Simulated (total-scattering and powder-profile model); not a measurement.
# Reading crystallite size from peak widths: TiGeSb

TiGeSb in the tetragonal space group P4/nmm, a = 3.702 Å and c = 8.214 Å. The lines were simulated for neutrons of 1.5402 Å with everything equal but the crystallites: large ones, ones of 30 nm and 8 nm, and ones with a microstrain of 0.2 %. The left panel shows the shape that the simulation gives one line, without its neighbours; the right one shows the widths of all lines.

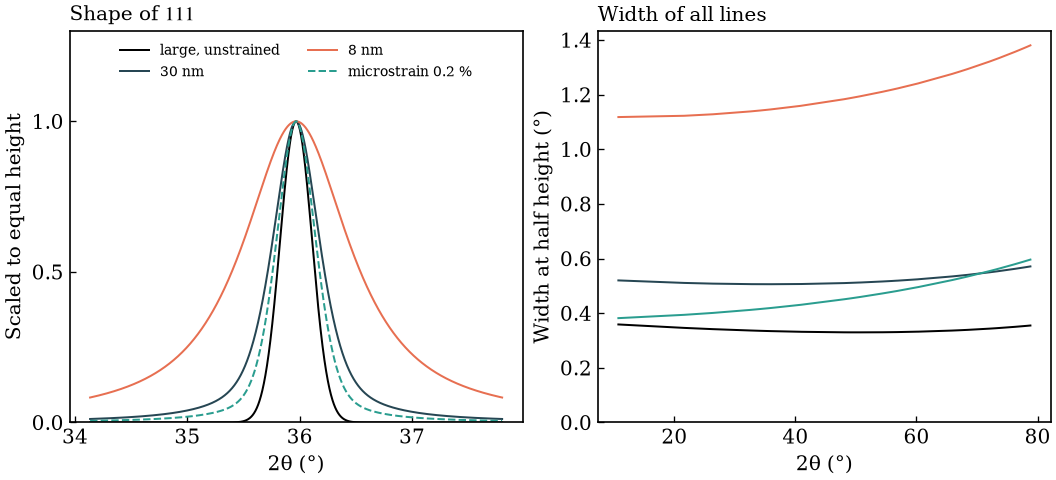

(111) at 36.0° is 0.335° wide for large, unstrained crystallites, which is the instrument's share, and 1.146° for crystallites of 8 nm. Scherrer's formula D = 0.9λ/(β cos θ), with the difference of 0.812° as β, gives 10.3 nm against the 8 nm put in; the two widths don't simply add, since the instrument's part is Gaussian and that of the size Lorentzian. Microstrain, a spread of the lattice constants, broadens lines by 4ε tan θ and so acts most at high angles (0.382° to 0.596° wide over this range at 0.2 %), while the size broadens them by 1/cos θ, nearly evenly at low angles. That difference tells the two apart.
